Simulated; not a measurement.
## Geometry relaxation of C2H3Ge (charge +1)

System: C2H3Ge, charge +1.
Method: RKS PBE0-D4/def2-TZVP.

Figures and captions count atoms from 1; the log counts them from 0 in places.

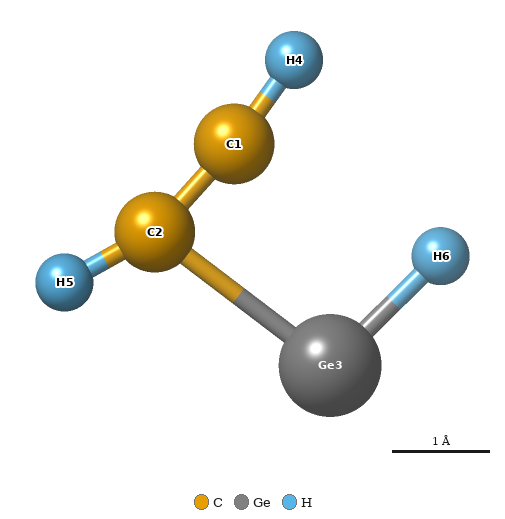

The input geometry (ball-and-stick view, seen on its broad side; atoms are numbered from 1 in the order of the input). Sticks mark near contacts.

**Summary**

- outcome: converged
- total energy: −58622.8679 eV
- mean-field energy: −58622.7918 eV
- dispersion energy: −0.0762 eV
- SCF solution under orbital rotations: stable
- largest force (length of the vector) at the end: 0.003 eV/Å
- hardware: 2 threads of Arm Neoverse V2, 23 GiB of memory available, shared host
- wall time: 37 s (CPU time 71 s)
- peak memory: 0.23 GiB

**Input file**
```yaml
crystal:
  periodic: [false, false, false]
  atoms:
    - {symbol: C, position_ang: [-0.189990, -0.805100, -0.172140]}
    - {symbol: C, position_ang: [0.673220, -0.154340, -0.754490]}
    - {symbol: Ge, position_ang: [0.060420, 1.544770, 0.643680]}
    - {symbol: H, position_ang: [-0.910620, -1.462140, 0.261360]}
    - {symbol: H, position_ang: [1.457970, 0.108770, -1.434920]}
    - {symbol: H, position_ang: [-1.090990, 0.768030, 1.456520]}
basis:
  gaussian: {orbitals: def2-TZVP}
total_charge: 1
hamiltonian: {xc: pbe0, dispersion: d4}
relax: {f_tol: 0.005, max_steps: 200}
```

Launch command:
```bash
dft run in.yaml --threads 2 --pin off --events-out ev --progress --plain --max-ram 4352MiB
```

**Log**
```
Functional definition: PBE0
  name "PBE0"
  cite "Adamo & Barone, J. Chem. Phys. 110, 6158 (1999) doi:10.1063/1.478522"
  cite "Perdew, Burke & Ernzerhof, Phys. Rev. Lett. 77, 3865 (1996) doi:10.1103/PhysRevLett.77.3865"
  parent pbe
  parameter a = 0.25
  parameter kappa = 0.804
  parameter beta = 0.06672455060314922
  exchange = (1 - a)*pbe_x(kappa = kappa, mu = beta*pi^2/3) + a*exact_x
  correlation = pbe_c(beta = beta)
893 factors; their error is unknown
mean field evaluation 1: about -58596.8291 eV, gradient 9.2e1 eV
mean field evaluation 2: about -58447.8205 eV, gradient 2.1e2 eV
mean field evaluation 4: about -58620.9052 eV, gradient 1.3e1 eV
mean field evaluation 8: about -58621.2287 eV, gradient 9.4e-2 eV
mean field evaluation 16: about -58621.4998 eV, gradient 3.4e-5 eV
mean field -58621.49979133 eV, -2154.3003822518 hartree, gradient 3.3e-5 eV, S^2 0.000000; 0 other end points of the search recorded, 0 dependent functions left out
the calculation of the forces begins
reference -58621.49981552 eV, -2154.3003831407 hartree; 23, 23 occupied and 105, 105 virtual orbitals, 893 factors
relax step   1: F+E_penalty+E_count = -58621.57798769 eV  Δ(F+E_penalty+E_count) = +0.000e0 eV  max|allowed force component| = 7.684e-1 eV/Å  Δτ_max = 0.0000 Å  (28 SCF iters, accepted)
these checks for a lower state are left out or cut short: starts, cluster_reference, orbital_swaps, neighbouring_geometries, increment
893 factors; their error is unknown
mean field -58621.59777322 eV, -2154.3039830198 hartree, gradient 2.1e-5 eV, S^2 0.000000; 0 other end points of the search recorded, 0 dependent functions left out
[... from here on the field's lines of each further geometry are left out, up to the last ...]
relax step   2: F+E_penalty+E_count = -58621.67457617 eV  Δ(F+E_penalty+E_count) = -9.659e-2 eV  max|allowed force component| = 6.589e-1 eV/Å  Δτ_max = 0.1950 Å  (30 SCF iters, accepted)
relax step   3: F+E_penalty+E_count = -58621.69837032 eV  Δ(F+E_penalty+E_count) = -2.379e-2 eV  max|allowed force component| = 4.720e-1 eV/Å  Δτ_max = 0.0527 Å  (32 SCF iters, accepted)
relax step   4: F+E_penalty+E_count = -58621.70473011 eV  Δ(F+E_penalty+E_count) = -6.360e-3 eV  max|allowed force component| = 4.205e-1 eV/Å  Δτ_max = 0.0562 Å  (32 SCF iters, accepted)
relax step   5: F+E_penalty+E_count = -58621.75663676 eV  Δ(F+E_penalty+E_count) = -5.191e-2 eV  max|allowed force component| = 4.509e-1 eV/Å  Δτ_max = 0.0877 Å  (31 SCF iters, accepted)
relax step   6: F+E_penalty+E_count = -58621.92131150 eV  Δ(F+E_penalty+E_count) = -1.647e-1 eV  max|allowed force component| = 1.660e0 eV/Å  Δτ_max = 0.1959 Å  (36 SCF iters, accepted)
relax step   7: F+E_penalty+E_count = -58622.21397182 eV  Δ(F+E_penalty+E_count) = -2.927e-1 eV  max|allowed force component| = 1.928e0 eV/Å  Δτ_max = 0.1145 Å  (38 SCF iters, accepted)
relax step   8: F+E_penalty+E_count = -58622.64054558 eV  Δ(F+E_penalty+E_count) = -4.266e-1 eV  max|allowed force component| = 1.306e0 eV/Å  Δτ_max = 0.1950 Å  (36 SCF iters, accepted)
relax step   9: F+E_penalty+E_count = -58622.75864539 eV  Δ(F+E_penalty+E_count) = -1.181e-1 eV  max|allowed force component| = 1.393e0 eV/Å  Δτ_max = 0.1867 Å  (31 SCF iters, accepted)
relax step  10: F+E_penalty+E_count = -58622.84794526 eV  Δ(F+E_penalty+E_count) = -8.930e-2 eV  max|allowed force component| = 3.318e-1 eV/Å  Δτ_max = 0.0585 Å  (32 SCF iters, accepted)
relax step  11: F+E_penalty+E_count = -58622.85085268 eV  Δ(F+E_penalty+E_count) = -2.907e-3 eV  max|allowed force component| = 6.333e-1 eV/Å  Δτ_max = 0.0643 Å  (31 SCF iters, accepted)
relax step  12: F+E_penalty+E_count = -58622.86199575 eV  Δ(F+E_penalty+E_count) = -1.114e-2 eV  max|allowed force component| = 4.074e-1 eV/Å  Δτ_max = 0.0527 Å  (32 SCF iters, accepted)
relax step  13: F+E_penalty+E_count = -58622.86535738 eV  Δ(F+E_penalty+E_count) = -3.362e-3 eV  max|allowed force component| = 1.665e-1 eV/Å  Δτ_max = 0.0289 Å  (32 SCF iters, accepted)
relax step  14: F+E_penalty+E_count = -58622.86790170 eV  Δ(F+E_penalty+E_count) = -2.544e-3 eV  max|allowed force component| = 3.245e-2 eV/Å  Δτ_max = 0.0183 Å  (33 SCF iters, accepted)
relax step  15: F+E_penalty+E_count = -58622.86792239 eV  Δ(F+E_penalty+E_count) = -2.069e-5 eV  max|allowed force component| = 6.255e-3 eV/Å  Δτ_max = 0.0014 Å  (34 SCF iters, accepted)
the calculation of the forces begins
reference -58622.79175531 eV, -2154.3478610524 hartree; 23, 23 occupied and 105, 105 virtual orbitals, 893 factors
relax step  16: F+E_penalty+E_count = -58622.86792439 eV  Δ(F+E_penalty+E_count) = -2.005e-6 eV  max|allowed force component| = 2.575e-3 eV/Å  Δτ_max = 0.0003 Å  (34 SCF iters, accepted)
893 factors; their error is unknown
mean field evaluation 128: about -58622.7916 eV, gradient 3.4e-1 eV
```

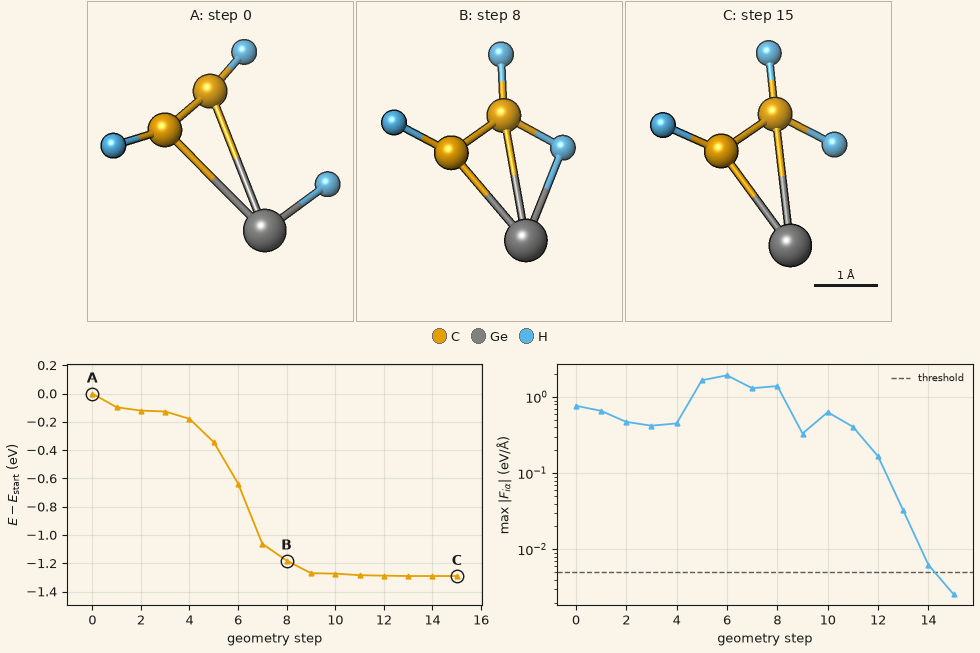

Frames of the relaxation (ball-and-stick view, seen at a tilt) above the curves, on which the letters mark them (the first geometry is step 0 here and step 1 in the log).

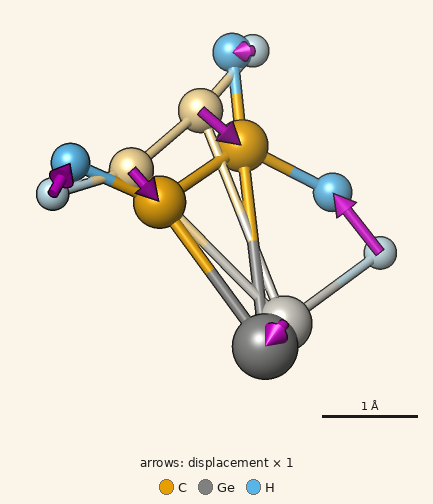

Start (faint) and end (solid) with the displacements as pink arrows, at true length (ball-and-stick view, seen at a tilt). The two geometries are laid on each other by the best rigid fit. Over 15 geometry steps the energy falls by 1.290 eV. The largest force component goes from 0.77 to 0.0026 eV/Å. H6 moves most after the best rigid fit: 0.81 Å. Largest moves by element: H 0.81 Å, C 0.58 Å, Ge 0.40 Å. Distances before and after: C1–H6 2.437 → 1.117 Å, Ge3–H6 1.609 → 2.190 Å, C2–Ge3 2.284 → 1.888 Å, C1–Ge3 2.500 → 2.340 Å. New bonds form: C1–H6 (2.44 → 1.12 Å). Bonds break: Ge3–H6 (1.61 → 2.19 Å). Among the angles that change: Ge3–C1–H4 120.9° → 179.3°, C2–C1–H4 173.5° → 127.0°, C1–C2–H5 161.1° → 125.9°. (Atoms are counted from 1 in the order of the input.)

```
mean field -58622.79173149 eV, -2154.3478601768 hartree, gradient 8.1e-6 eV, S^2 0.000000; 1 other end points of the search recorded, 0 dependent functions left out
the calculation of the forces begins
reference -58622.79175531 eV, -2154.3478610524 hartree; 23, 23 occupied and 105, 105 virtual orbitals, 893 factors
Total energy: -58622.86794822 eV, -2154.3506610899 hartree
Atom 0 at    -0.383484    -0.420261     0.199105 Å, force    -0.000855    -0.002575    -0.000285 eV/Å
Atom 1 at     0.576991     0.210257    -0.492879 Å, force     0.001065     0.002508     0.000133 eV/Å
Atom 2 at     0.313036     1.793278     0.501651 Å, force     0.000279     0.000596    -0.000025 eV/Å
Atom 3 at    -0.717185    -1.449566     0.068458 Å, force    -0.000236     0.000219     0.000336 eV/Å
Atom 4 at     1.167219    -0.217745    -1.291560 Å, force    -0.000300    -0.000793    -0.000107 eV/Å
Atom 5 at    -0.956566     0.084027     1.015235 Å, force     0.000046     0.000045    -0.000052 eV/Å
Dipole moment:    -0.035215    -0.216180    -0.063042 e Å
```

**Trajectory as extended XYZ (Å, eV, eV/Å), 16 frames, from step=1 to step=16**
```
6
Properties=species:S:1:pos:R:3:forces:R:3 step=1 energy=-58621.57799
C    -0.1900   -0.8051   -0.1721    0.3702   0.5922  -0.1103
C     0.6732   -0.1543   -0.7545   -0.4812   0.1611   0.5609
Ge    0.0604    1.5448    0.6437   -0.0708  -0.7684  -0.2815
H    -0.9106   -1.4621    0.2614   -0.1843  -0.0841   0.1504
H     1.4580    0.1088   -1.4349    0.1164   0.0875  -0.0748
H    -1.0910    0.7680    1.4565    0.2497   0.0118  -0.2446
6
Properties=species:S:1:pos:R:3:forces:R:3 step=2 energy=-58621.67458
C    -0.2065   -0.7426   -0.1287   -0.4225  -0.1051   0.3793
C     0.6603   -0.1199   -0.7306    0.3106   0.6589   0.0118
Ge    0.0735    1.4960    0.6065    0.0128  -0.4191  -0.2075
H    -0.9390   -1.3777    0.3298    0.0298  -0.1111  -0.0851
H     1.4512    0.1236   -1.4166    0.0117  -0.1055  -0.0766
H    -1.0396    0.6205    1.3397    0.0577   0.0820  -0.0219
6
Properties=species:S:1:pos:R:3:forces:R:3 step=3 energy=-58621.69837
C    -0.2117   -0.7260   -0.1076   -0.3980  -0.1659   0.3291
C     0.6678   -0.1018   -0.7010    0.2579   0.4720  -0.2023
Ge    0.0869    1.4548    0.5765    0.0127   0.0741   0.0292
H    -0.9481   -1.3719    0.3320    0.0825  -0.1373  -0.1197
H     1.4354    0.1399   -1.4165    0.0303  -0.2255  -0.0306
H    -1.0304    0.6049    1.3166    0.0147  -0.0173  -0.0057
6
Properties=species:S:1:pos:R:3:forces:R:3 step=4 energy=-58621.70473
C    -0.2302   -0.7111   -0.1063   -0.1818  -0.0018   0.1832
C     0.6291   -0.0662   -0.7209    0.4205   0.1276  -0.0253
Ge    0.0864    1.4544    0.5634    0.0099   0.2273   0.0851
H    -0.9376   -1.3891    0.3356    0.0588  -0.0870  -0.1504
H     1.4616    0.1189   -1.3874   -0.2523  -0.1938  -0.0667
H    -1.0094    0.5931    1.3156   -0.0551  -0.0723  -0.0259
6
Properties=species:S:1:pos:R:3:forces:R:3 step=5 energy=-58621.75664
C    -0.2342   -0.6588   -0.0622   -0.4509  -0.1195   0.3975
C     0.6409   -0.0170   -0.6691    0.3282   0.2108  -0.1770
Ge    0.0916    1.4906    0.5881    0.1474   0.1723  -0.0873
H    -0.9195   -1.4041    0.3045    0.0653  -0.0147  -0.0857
H     1.4175    0.0483   -1.4149   -0.0266  -0.0234  -0.0160
H    -0.9963    0.5409    1.2537   -0.0635  -0.2255  -0.0315
6
Properties=species:S:1:pos:R:3:forces:R:3 step=6 energy=-58621.92131
C    -0.2618   -0.5565    0.0198   -1.6604  -0.4126   1.4729
C     0.6354    0.0842   -0.5960    1.4642   0.2316  -1.5154
Ge    0.1059    1.5490    0.6085    0.3318   0.4579  -0.1487
H    -0.8948   -1.4163    0.2757    0.4488   0.3797  -0.3025
H     1.3601   -0.0655   -1.4301   -0.6962   0.1875   0.9116
H    -0.9448    0.4052    1.1221    0.1118  -0.8441  -0.4180
6
Properties=species:S:1:pos:R:3:forces:R:3 step=7 energy=-58622.21397
C    -0.2910   -0.5040    0.0641   -1.8579  -0.0249   1.9283
C     0.6267    0.1267   -0.5705    1.3843   0.2278  -1.4196
Ge    0.1211    1.5961    0.6082    0.4350   0.4039  -0.2567
H    -0.8745   -1.4201    0.2472    0.4572   0.3643  -0.3345
H     1.3201   -0.1196   -1.4065   -0.6613   0.2508   0.8636
H    -0.9023    0.3209    1.0574    0.2427  -1.2218  -0.7812
6
Properties=species:S:1:pos:R:3:forces:R:3 step=8 energy=-58622.64055
C    -0.3512   -0.4232    0.1595    0.3880  -1.3057  -0.8938
C     0.6224    0.1751   -0.5446   -0.1261  -0.2674  -0.1160
Ge    0.1637    1.6550    0.5889    0.6029   0.6077  -0.3265
H    -0.8584   -1.4177    0.2278    0.6763   0.6151  -0.4497
H     1.2753   -0.1591   -1.3765   -0.6509   0.1128   0.7718
H    -0.8518    0.1698    0.9449   -0.8901   0.2375   1.0142
6
Properties=species:S:1:pos:R:3:forces:R:3 step=9 energy=-58622.75865
C    -0.3453   -0.3947    0.1704   -1.0493  -1.0785   0.5516
C     0.5911    0.2351   -0.5079    1.1189  -0.8729  -1.3933
Ge    0.2171    1.7074    0.5520    0.1440   1.1629   0.3825
H    -0.7332   -1.4244    0.0894    0.2172   0.4147   0.0078
H     1.1587   -0.2688   -1.2894    0.0501   0.5166   0.0738
H    -0.8883    0.1454    0.9856   -0.4808  -0.1429   0.3776
6
Properties=species:S:1:pos:R:3:forces:R:3 step=10 energy=-58622.84795
C    -0.3565   -0.4149    0.1808   -0.2215   0.3318   0.2998
C     0.6025    0.2078   -0.5121   -0.2780   0.0289   0.2607
Ge    0.2562    1.7493    0.5403    0.1385   0.0108  -0.1318
H    -0.7386   -1.4233    0.0987   -0.0035  -0.3074  -0.1194
H     1.1714   -0.2347   -1.3085    0.2425   0.0236  -0.1957
H    -0.9350    0.1158    1.0009    0.1219  -0.0877  -0.1136
6
Properties=species:S:1:pos:R:3:forces:R:3 step=11 energy=-58622.85085
C    -0.3682   -0.4402    0.1940   -0.1327   0.6333   0.2140
C     0.5825    0.1999   -0.4938    0.0845   0.1617   0.1808
Ge    0.2695    1.7964    0.4985    0.0727  -0.2941  -0.1464
H    -0.7632   -1.4376    0.0587    0.0154  -0.3075   0.0031
H     1.1840   -0.2151   -1.2839    0.0642  -0.0151  -0.2068
H    -0.9045    0.0967    1.0265   -0.1041  -0.1783  -0.0448
6
Properties=species:S:1:pos:R:3:forces:R:3 step=12 energy=-58622.86200
C    -0.3927   -0.4139    0.1950    0.2388  -0.4074  -0.1396
C     0.5850    0.2102   -0.4858   -0.0873  -0.0718  -0.1266
Ge    0.3122    1.8015    0.4987    0.0201  -0.0619  -0.0292
H    -0.7242   -1.4550    0.0702    0.0760   0.3143  -0.0349
H     1.1715   -0.2172   -1.2976   -0.1272   0.0809   0.2186
H    -0.9518    0.0745    1.0194   -0.1203   0.1459   0.1117
6
Properties=species:S:1:pos:R:3:forces:R:3 step=13 energy=-58622.86536
C    -0.3743   -0.4233    0.2081   -0.1299   0.0258  -0.1665
C     0.5750    0.2127   -0.4968    0.0162  -0.0935   0.0176
Ge    0.3188    1.7879    0.5084   -0.0131   0.0442   0.0128
H    -0.7139   -1.4523    0.0753    0.0615   0.0400   0.0339
H     1.1646   -0.2149   -1.2981   -0.0172   0.0087   0.0538
H    -0.9702    0.0899    1.0032    0.0825  -0.0252   0.0484
6
Properties=species:S:1:pos:R:3:forces:R:3 step=14 energy=-58622.86790
C    -0.3831   -0.4196    0.1990   -0.0219  -0.0324   0.0054
C     0.5770    0.2105   -0.4933    0.0007   0.0211   0.0094
Ge    0.3132    1.7931    0.5024    0.0020  -0.0034  -0.0049
H    -0.7163   -1.4497    0.0685    0.0035   0.0158   0.0028
H     1.1663   -0.2186   -1.2913    0.0135  -0.0038  -0.0145
H    -0.9571    0.0842    1.0146    0.0022   0.0028   0.0017
6
Properties=species:S:1:pos:R:3:forces:R:3 step=15 energy=-58622.86792
C    -0.3835   -0.4202    0.1992    0.0015  -0.0030  -0.0028
C     0.5770    0.2101   -0.4930    0.0036   0.0063  -0.0008
Ge    0.3129    1.7931    0.5018    0.0010  -0.0005  -0.0014
H    -0.7171   -1.4494    0.0685   -0.0024  -0.0029   0.0010
H     1.1674   -0.2178   -1.2917   -0.0030  -0.0002   0.0030
H    -0.9566    0.0842    1.0152   -0.0007   0.0003   0.0010
6
Properties=species:S:1:pos:R:3:forces:R:3 step=16 energy=-58622.86792
C    -0.3835   -0.4203    0.1991   -0.0009  -0.0026  -0.0003
C     0.5770    0.2103   -0.4929    0.0011   0.0025   0.0001
Ge    0.3130    1.7933    0.5017    0.0003   0.0006   0.0000
H    -0.7172   -1.4496    0.0685   -0.0002   0.0002   0.0003
H     1.1672   -0.2177   -1.2916   -0.0003  -0.0008  -0.0001
H    -0.9566    0.0840    1.0152    0.0000   0.0000  -0.0001
```

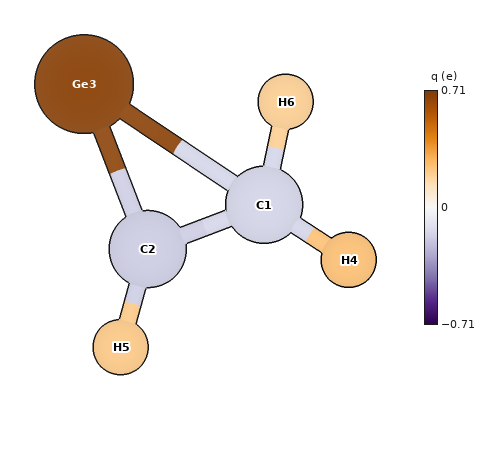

Mulliken charges, as the colour of each atom (ball-and-stick view, seen at a tilt; atoms are numbered from 1 in the order of the input). By element: C −0.18 to −0.15, Ge +0.67 and H +0.19 to +0.23 e.
